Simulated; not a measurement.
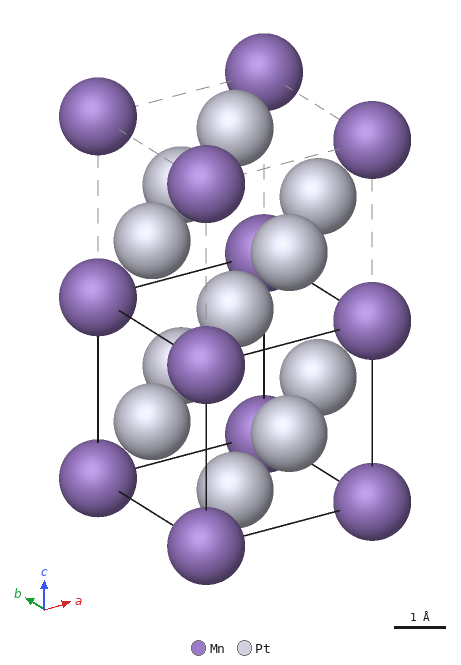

This spheres-only model is shown from a general direction. The solid frame is a single conventional unit cell within a 1×1×2 block.

Describe the crystal.

- It has the composition MnPt$_{3}$.
- The lattice is primitive cubic and the space group Pm-3m (No. 221).
- Its structure type: Cu₃Au (L1₂) type.
- The cell comprises 1 formula unit: 1 Mn, 3 Pt.
- Each Mn atom is coordinated by twelve Pt in a cuboctahedral arrangement at about 2.8 Å. Each Pt atom is coordinated by eight Pt and four Mn in a cuboctahedral arrangement (about 2.8 Å to Pt, 2.8 Å to Mn).

The model was built from a structure as deposited in the Crystallography Open Database. Earlier steps of the study, as a rule a relaxation of our own, may have changed the cell and positions, so they can lie some per cent off the listed ones. A calculation with the program used it as input.

At this level of theory the run's own cell isn't at rest (stretched, at -5 GPa), so its distances can differ from those at equilibrium, the more so the softer the solid.

Time and hardware: a run of the PBEsol single point behind this (4 atoms in its input) took 2.7 s (wall time) on 4 threads of Arm Neoverse V2, with a peak memory of 0.4 GiB. The host was shared, so the time is rough. The program was a development build.
